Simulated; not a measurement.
Molecular dynamics, with input and output: C₈H₁₆Cl₂N₂Sn (part 1 of 2)

System: C₈H₁₆Cl₂N₂Sn (SnCl2(pyrrolidide)2).
Method: RKS r2SCAN/def2-SVP.

The geometry comes from this level: PBE-D4/def2-SVP. Figures and captions count atoms from 1; the log counts them from 0 in places.

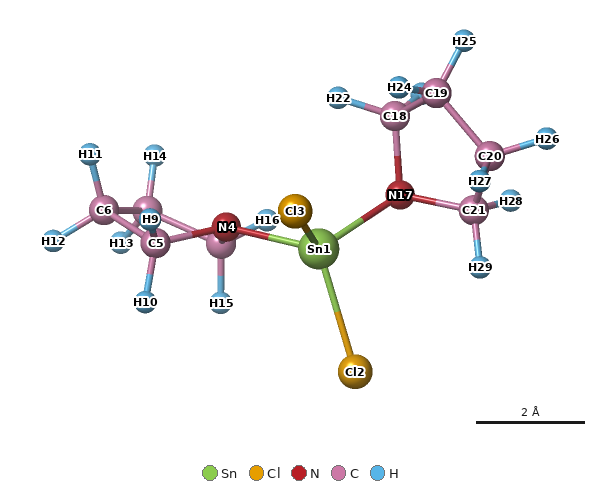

**Figure 1.** The structure as given in the input (ball-and-stick view, seen at a tilt; atoms are numbered from 1 in the order of the input). Sticks mark near contacts. Bond lengths as drawn: Cl–Sn 2.39 Å, C–C 1.55 to 1.56 Å, C–H 1.11 to 1.12 Å, C–N 1.46 to 1.47 Å and N–Sn 2.04 to 2.06 Å.

Input file:
```yaml
crystal:
  periodic: [false, false, false]
  atoms:
    - {symbol: Sn, position_ang: [0.827839, -0.210139, 0.961016]}
    - {symbol: Cl, position_ang: [1.049203, -0.272812, 3.335876]}
    - {symbol: Cl, position_ang: [2.983137, -0.654563, 0.021255]}
    - {symbol: N, position_ang: [0.265267, 1.570534, 0.145083]}
    - {symbol: C, position_ang: [1.201832, 2.689443, 0.015364]}
    - {symbol: C, position_ang: [0.373190, 3.725571, -0.778468]}
    - {symbol: C, position_ang: [-1.108513, 3.383487, -0.445879]}
    - {symbol: C, position_ang: [-1.024507, 2.165459, 0.506059]}
    - {symbol: H, position_ang: [2.129693, 2.368940, -0.499329]}
    - {symbol: H, position_ang: [1.493272, 3.120289, 1.005973]}
    - {symbol: H, position_ang: [0.562784, 3.616418, -1.863863]}
    - {symbol: H, position_ang: [0.646593, 4.761011, -0.495723]}
    - {symbol: H, position_ang: [-1.646968, 4.227250, 0.028744]}
    - {symbol: H, position_ang: [-1.661055, 3.112716, -1.366603]}
    - {symbol: H, position_ang: [-1.054998, 2.514328, 1.568991]}
    - {symbol: H, position_ang: [-1.847843, 1.434894, 0.368935]}
    - {symbol: N, position_ang: [-0.641899, -1.573198, 0.497552]}
    - {symbol: C, position_ang: [-0.759420, -1.879785, -0.937961]}
    - {symbol: C, position_ang: [0.182445, -3.080375, -1.205992]}
    - {symbol: C, position_ang: [0.325371, -3.767701, 0.182798]}
    - {symbol: C, position_ang: [-0.534796, -2.895238, 1.133259]}
    - {symbol: H, position_ang: [-0.551547, -0.986644, -1.563557]}
    - {symbol: H, position_ang: [-1.819529, -2.170218, -1.132909]}
    - {symbol: H, position_ang: [1.167721, -2.718283, -1.563211]}
    - {symbol: H, position_ang: [-0.223706, -3.759561, -1.981469]}
    - {symbol: H, position_ang: [-0.014286, -4.822971, 0.175012]}
    - {symbol: H, position_ang: [1.385242, -3.767513, 0.509792]}
    - {symbol: H, position_ang: [-1.565806, -3.315178, 1.213721]}
    - {symbol: H, position_ang: [-0.138735, -2.816162, 2.165553]}
basis:
  gaussian: {orbitals: def2-SVP}
hamiltonian: {xc: {name: r2SCAN}}
md: {timestep: 1 fs, n_steps: 25, ensemble: nvt_langevin, temperature: 300, initial_velocities: maxwell_boltzmann, friction: 0.01, seed: 95}
scf: {omitted_lower_state_checks: [starts]}
```

Hardware: 2 CPU threads, shared host.

Run as:
```bash
dft run in.yaml --threads 2 --pin off --events-out ev --progress --plain --max-ram 32768MiB --backend cuda --devices 0, --max-vram 18GiB
```

What the program printed:
```
Functional definition: r2SCAN
  name "r2SCAN"
  cite "Furness, Kaplan, Ning, Perdew & Sun, J. Phys. Chem. Lett. 11, 8208 (2020) doi:10.1021/acs.jpclett.0c02405"
  cite "Furness, Kaplan, Ning, Perdew & Sun, J. Phys. Chem. Lett. 11, 9248 (2020) doi:10.1021/acs.jpclett.0c03077"
  parent r2scan
  parameter k0 = 0.174
  parameter k1 = 0.065
  parameter a1 = 4.9479
  exchange = r2scan_x(k0 = k0, k1 = k1, a1 = a1)
  correlation = r2scan_c
these checks for a lower state are left out or cut short: starts
3217 factors; their error is unknown
mean field evaluation 1: about -42372.4823 eV, gradient 9.1e1 eV
mean field evaluation 2: about -42275.3352 eV, gradient 2.0e2 eV
mean field evaluation 4: about -42393.2387 eV, gradient 1.7e1 eV
mean field evaluation 8: about -42393.8989 eV, gradient 2.7e-1 eV
mean field evaluation 16: about -42393.7274 eV, gradient 4.2e-3 eV
mean field -42393.72739309 eV, -1557.9407461955 hartree, gradient 5.1e-5 eV, S^2 0.000000; 0 other end points of the search recorded, 0 dependent functions left out
the calculation of the forces begins
reference -42393.72740934 eV, -1557.9407467929 hartree; 67, 67 occupied and 215, 215 virtual orbitals, 3217 factors
md step     0: t =     0.00 fs  T =   289.7 K  F+E_penalty+E_count = -42393.72739309 eV  E_kin = 1.085784 eV  (32 SCF iters)
these checks for a lower state are left out or cut short: starts, cluster_reference, orbital_swaps, neighbouring_geometries, increment
3217 factors; their error is unknown
mean field -42393.62128662 eV, -1557.9368468548 hartree, gradient 2.2e-5 eV, S^2 0.000000; 0 other end points of the search recorded, 0 dependent functions left out
the calculation of the forces begins
reference -42393.62130287 eV, -1557.9368474519 hartree; 67, 67 occupied and 215, 215 virtual orbitals, 3217 factors
md step     1: t =     1.00 fs  T =   245.4 K  F+E_penalty+E_count = -42393.62128662 eV  E_kin = 0.919876 eV  (33 SCF iters)
[... from here on the SCF iterations and repeated set-up lines of each step are left out, up to the last step ...]
md step     2: t =     2.00 fs  T =   192.5 K  F+E_penalty+E_count = -42393.38823986 eV  E_kin = 0.721408 eV  (33 SCF iters)
md step     3: t =     3.00 fs  T =   158.6 K  F+E_penalty+E_count = -42393.26235487 eV  E_kin = 0.594449 eV  (33 SCF iters)
md step     4: t =     4.00 fs  T =   165.2 K  F+E_penalty+E_count = -42393.29100935 eV  E_kin = 0.619170 eV  (33 SCF iters)
md step     5: t =     5.00 fs  T =   160.9 K  F+E_penalty+E_count = -42393.29235896 eV  E_kin = 0.603279 eV  (33 SCF iters)
md step     6: t =     6.00 fs  T =   134.7 K  F+E_penalty+E_count = -42393.18386738 eV  E_kin = 0.504773 eV  (34 SCF iters)
md step     7: t =     7.00 fs  T =   109.0 K  F+E_penalty+E_count = -42393.05406390 eV  E_kin = 0.408604 eV  (34 SCF iters)
md step     8: t =     8.00 fs  T =   115.2 K  F+E_penalty+E_count = -42393.04195267 eV  E_kin = 0.431948 eV  (34 SCF iters)
md step     9: t =     9.00 fs  T =   160.7 K  F+E_penalty+E_count = -42393.19801225 eV  E_kin = 0.602296 eV  (34 SCF iters)
md step    10: t =    10.00 fs  T =   206.4 K  F+E_penalty+E_count = -42393.39981935 eV  E_kin = 0.773717 eV  (33 SCF iters)
md step    11: t =    11.00 fs  T =   228.6 K  F+E_penalty+E_count = -42393.47422162 eV  E_kin = 0.856902 eV  (33 SCF iters)
md step    12: t =    12.00 fs  T =   201.4 K  F+E_penalty+E_count = -42393.39085156 eV  E_kin = 0.755021 eV  (33 SCF iters)
md step    13: t =    13.00 fs  T =   190.3 K  F+E_penalty+E_count = -42393.29292333 eV  E_kin = 0.713206 eV  (33 SCF iters)
md step    14: t =    14.00 fs  T =   181.0 K  F+E_penalty+E_count = -42393.29889291 eV  E_kin = 0.678661 eV  (33 SCF iters)
md step    15: t =    15.00 fs  T =   193.7 K  F+E_penalty+E_count = -42393.35611264 eV  E_kin = 0.725926 eV  (33 SCF iters)
md step    16: t =    16.00 fs  T =   194.5 K  F+E_penalty+E_count = -42393.32778058 eV  E_kin = 0.728961 eV  (33 SCF iters)
md step    17: t =    17.00 fs  T =   172.2 K  F+E_penalty+E_count = -42393.20326016 eV  E_kin = 0.645395 eV  (33 SCF iters)
md step    18: t =    18.00 fs  T =   146.3 K  F+E_penalty+E_count = -42393.09334408 eV  E_kin = 0.548398 eV  (34 SCF iters)
md step    19: t =    19.00 fs  T =   148.1 K  F+E_penalty+E_count = -42393.10068512 eV  E_kin = 0.555241 eV  (34 SCF iters)
md step    20: t =    20.00 fs  T =   171.8 K  F+E_penalty+E_count = -42393.20653570 eV  E_kin = 0.644081 eV  (33 SCF iters)
md step    21: t =    21.00 fs  T =   198.7 K  F+E_penalty+E_count = -42393.28899178 eV  E_kin = 0.744853 eV  (33 SCF iters)
md step    22: t =    22.00 fs  T =   188.0 K  F+E_penalty+E_count = -42393.26200319 eV  E_kin = 0.704726 eV  (33 SCF iters)
md step    23: t =    23.00 fs  T =   166.4 K  F+E_penalty+E_count = -42393.16151031 eV  E_kin = 0.623630 eV  (33 SCF iters)
md step    24: t =    24.00 fs  T =   151.5 K  F+E_penalty+E_count = -42393.10899926 eV  E_kin = 0.567913 eV  (33 SCF iters)
these checks for a lower state are left out or cut short: starts, cluster_reference, orbital_swaps, neighbouring_geometries, increment
3217 factors; their error is unknown
mean field -42393.14770013 eV, -1557.9194428721 hartree, gradient 2.1e-5 eV, S^2 0.000000; 0 other end points of the search recorded, 0 dependent functions left out
the calculation of the forces begins
reference -42393.14771628 eV, -1557.9194434658 hartree; 67, 67 occupied and 215, 215 virtual orbitals, 3217 factors
these checks for a lower state are left out or cut short: starts
3217 factors; their error is unknown
mean field -42393.14770013 eV, -1557.9194428721 hartree, gradient 2.1e-5 eV, S^2 0.000000; 0 other end points of the search recorded, 0 dependent functions left out
the calculation of the forces begins
reference -42393.14771628 eV, -1557.9194434658 hartree; 67, 67 occupied and 215, 215 virtual orbitals, 3217 factors
md step    25: t =    25.00 fs  T =   150.8 K  F+E_penalty+E_count = -42393.14770013 eV  E_kin = 0.565144 eV  (34 SCF iters)
```

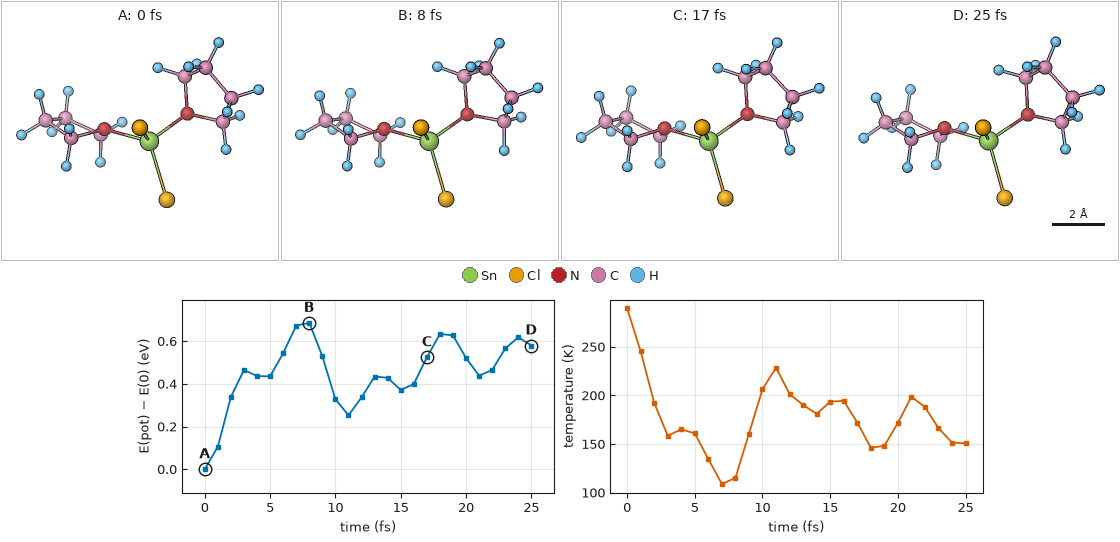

**Figure 2.** Frames of the molecular dynamics (ball-and-stick, seen at a tilt) above the curves, on which the letters mark them. The trajectory kept here has 26 frames over 25 fs. The temperature starts at 290 K, ranges from 109 to 290 K and averages 173 K over the second half. The potential energy ends 0.580 eV above its first value. After an unweighted best fit of the last frame on the first, the root-mean-square displacement is 0.11 Å, and H15 has moved furthest (0.23 Å).

```
Total energy: -42393.14771628 eV, -1557.9194434658 hartree
Atom 0 at     0.809430    -0.171706     0.946193 Å, force     0.691704    -0.512429    -0.450494 eV/Å
Atom 1 at     1.053475    -0.216245     3.251689 Å, force     0.042680     0.045144     0.705085 eV/Å
Atom 2 at     2.982497    -0.732742     0.065844 Å, force    -0.341269     0.206786     0.099781 eV/Å
Atom 3 at     0.260984     1.566802     0.123293 Å, force    -0.739605     1.110158     0.416687 eV/Å
Atom 4 at     1.169582     2.719311     0.090020 Å, force     0.963711    -0.538815     0.499915 eV/Å
Atom 5 at     0.374840     3.763634    -0.662728 Å, force    -1.540658    -0.694040    -0.669200 eV/Å
Atom 6 at    -1.158558     3.376105    -0.412677 Å, force     0.457859    -1.161348    -1.695579 eV/Å
Atom 7 at    -1.021881     2.193596     0.574793 Å, force     0.309535     0.140718     0.592433 eV/Å
Atom 8 at     2.163238     2.415086    -0.335102 Å, force    -0.622339     0.341953     0.014763 eV/Å
Atom 9 at     1.376642     3.139371     1.122104 Å, force    -0.092478    -0.436479    -0.435550 eV/Å
Atom 10 at     0.591820     3.800448    -1.730067 Å, force     0.070453    -0.283617    -0.393580 eV/Å
Atom 11 at     0.588726     4.737775    -0.303432 Å, force     0.234957     1.395770     0.643789 eV/Å
Atom 12 at    -1.771329     4.209965    -0.088832 Å, force    -0.139893     0.391037     0.620355 eV/Å
Atom 13 at    -1.685067     3.026030    -1.381607 Å, force     0.992326     0.305096     1.148314 eV/Å
Atom 14 at    -0.901351     2.650956     1.625096 Å, force    -0.213187    -0.670487    -0.871314 eV/Å
Atom 15 at    -1.836156     1.430574     0.589061 Å, force     0.211140     0.492280    -0.090254 eV/Å
Atom 16 at    -0.565002    -1.593311     0.521381 Å, force     0.173721     1.046570    -0.990705 eV/Å
Atom 17 at    -0.699314    -1.897800    -0.898927 Å, force    -0.087564     1.038172    -1.132722 eV/Å
Atom 18 at     0.275904    -3.046388    -1.248537 Å, force    -0.958833    -0.624088     1.834566 eV/Å
Atom 19 at     0.371692    -3.806117     0.149267 Å, force     0.357944     0.807220     0.126848 eV/Å
Atom 20 at    -0.447277    -2.865394     1.106866 Å, force    -0.580950    -1.876105     0.454916 eV/Å
Atom 21 at    -0.388117    -1.015197    -1.488853 Å, force    -0.505775     0.102900    -0.104964 eV/Å
Atom 22 at    -1.788713    -2.096142    -1.120348 Å, force     0.716201    -0.185121     0.033653 eV/Å
Atom 23 at     1.210822    -2.634829    -1.585676 Å, force     0.915869     0.343508     0.131903 eV/Å
```

Time and hardware: the run behind this (29 atoms in its input) took 83 s on one NVIDIA H100 GPU, with 2 threads of AMD EPYC 7R13. The machine and GPU were shared, so the time is rough. The program was a development build.
